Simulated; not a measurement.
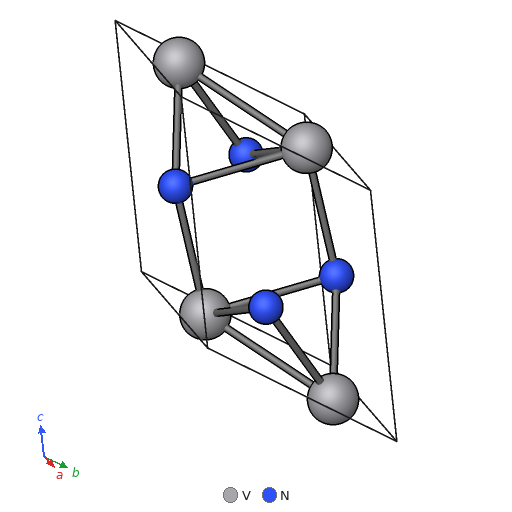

System: VN₂, space group I4/mcm (No. 140). The picture shows the cell.

Starting cell:
```
CELL_PARAMETERS angstrom
-2.13032 2.13032 2.45528
2.13032 -2.13032 2.45528
2.13032 2.13032 -2.45528
ATOMIC_POSITIONS crystal
V 0.25000 0.25000 0.00000
V 0.75000 0.75000 0.00000
N 0.11426 0.61426 0.72852
N 0.61426 0.88574 0.50000
N 0.88574 0.38574 0.27148
N 0.38574 0.11426 0.50000
```

How it was computed, with an electronic-structure code: one atom of a crystal moved along a line, all else fixed, by plane-wave density functional theory with PAW datasets, free energies less that of the undisturbed cell; scalar-relativistic. Level: PBEsol, no spin polarisation.

- wave cutoff: 420 eV
- k mesh: 16×16×16
- occupations: Gaussian
- smearing width: 0.15 eV
- k shift: (0, 0, 0) (mesh steps)
- start: relaxed
- moved atom: 3
- direction: (−0.7071, −0.7071, 0) (Cartesian unit vector)

Describe the result: the energy change and force along the direction (sum over moved atoms) against displacement. The displacement takes the values −0.6, −0.4, −0.2, 0.0, 0.2, 0.4, 0.5, 0.6 Å.

The energy rises on both sides of the starting structure, which is therefore a minimum along this path. The energy change is 3.2 eV/cell at displacement −0.6 Å and 26.1 eV/cell at 0.6 Å; the lowest computed point is at displacement 0.0 Å (0.0 eV/cell), in a single well. The force along the direction (sum over moved atoms) falls from 8 eV/Å at displacement −0.6 Å to −180 eV/Å at 0.6 Å, and changes sign near 0.0 Å.

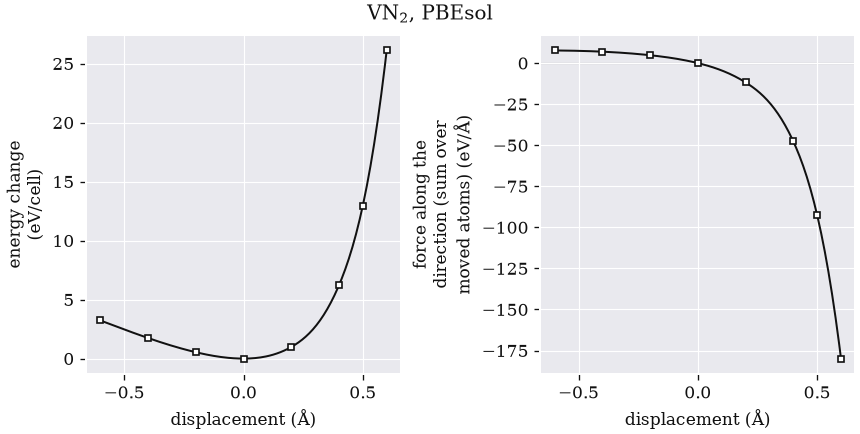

Note: atoms far too close at some points of the scan.

Time and hardware: 8 of the runs behind this (PBEsol single point; inputs of 6 atoms) took 13 to 53 s of wall time each (median 36 s), on one thread of Intel Xeon 6975P-C (Granite Rapids). Launch command: `dft run input.yaml --threads 1 --pin off --max-ram 2560MiB --backend cpu --events-out ev --progress --plain --runs-dir out`. The hosts were shared, so the times are rough. The program was a development build.
